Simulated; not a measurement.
# Heat capacity of Cu₂O from its phonons

Cuprite (Cu₂O) in the cubic space group Pn3̄m; a = 4.222 Å. The phonons behind the curve were computed with PBEsol from force constants that density-functional perturbation theory gave on 3 × 3 × 3 wavevectors (a plane-wave cutoff of 420 eV and 9 × 9 × 9 k-points), at the computed lattice constants.

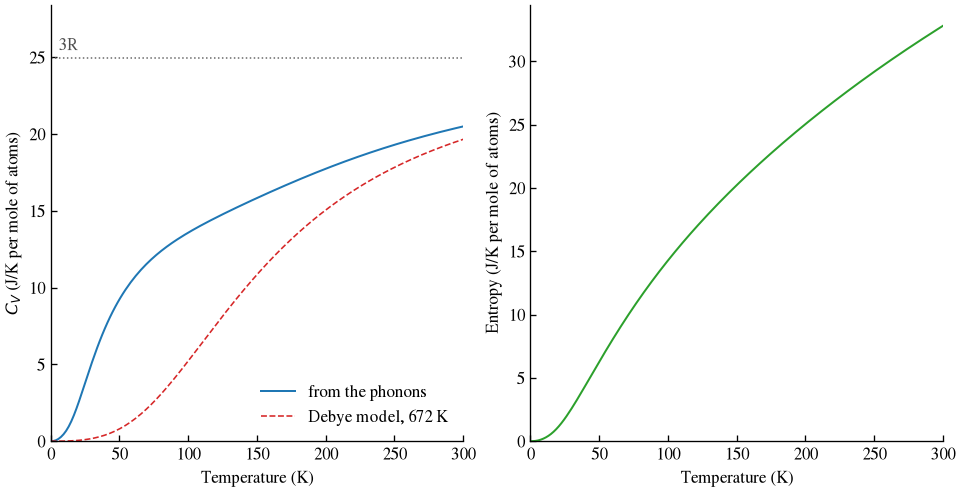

At 300 K the heat capacity is 20.5 J/K per mole of atoms, 82 % of the classical 3R = 24.9. It passes half of the classical value at 82 K. The highest phonon frequency is 672 cm⁻¹, which corresponds to 967 K: far below that temperature the stiffest modes are hardly excited. The dashed line is a Debye model with 672 K, taken from the second moment of the spectrum. It departs most near 71 K, where it is 9.4 J/K lower than the sum over the computed modes. The vibrational entropy at 300 K is 32.7 J/K per mole of atoms. The calculation is harmonic and at constant volume, so a measured heat capacity at constant pressure lies somewhat higher at high temperature.

The run (DFPT phonons, PBEsol, Cu2O, 6 atoms, k-mesh 9×9×9, cutoff 420 eV, q-mesh 3×3×3) took 15 s on 1 × NVIDIA GB200 with 16 threads of Arm Neoverse V2, shared host.
